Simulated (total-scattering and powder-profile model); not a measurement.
# Peak width and particle size: VSe₂

VSe₂, trigonal, space group P3̄m1 (No. 164), with a = 3.355 Å and c = 6.134 Å. The scattering of X-rays by spheres cut from this crystal, 1.2, 2.4 and 3 nm across, was summed over all pairs of atoms (Debye's formula). The particles keep the crystal's positions; real surfaces would relax.

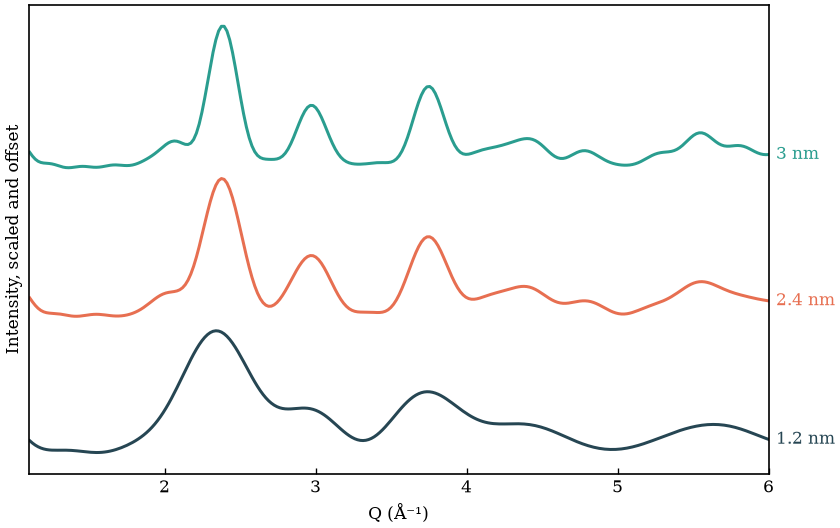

The strongest peak of the largest particle stands at 2.38 Å⁻¹. Its width at half height, counted from the valleys beside it, shrinks from 0.49 Å⁻¹ at 1.2 nm to 0.22 Å⁻¹ at 3 nm. A sphere of diameter D gives peaks about 7/D wide, 0.23 Å⁻¹ for 3 nm. The smallest particle has only 52 atoms, the largest 707. With so few, the lines of the crystal become broad humps.

Unless a measurement is named, the values are calculated.

Measured cost of a run of the study that this comes from (pymatgen, X-ray powder pattern, VSe2): 1.4 s on 1 thread of Arm Neoverse V2, shared host.
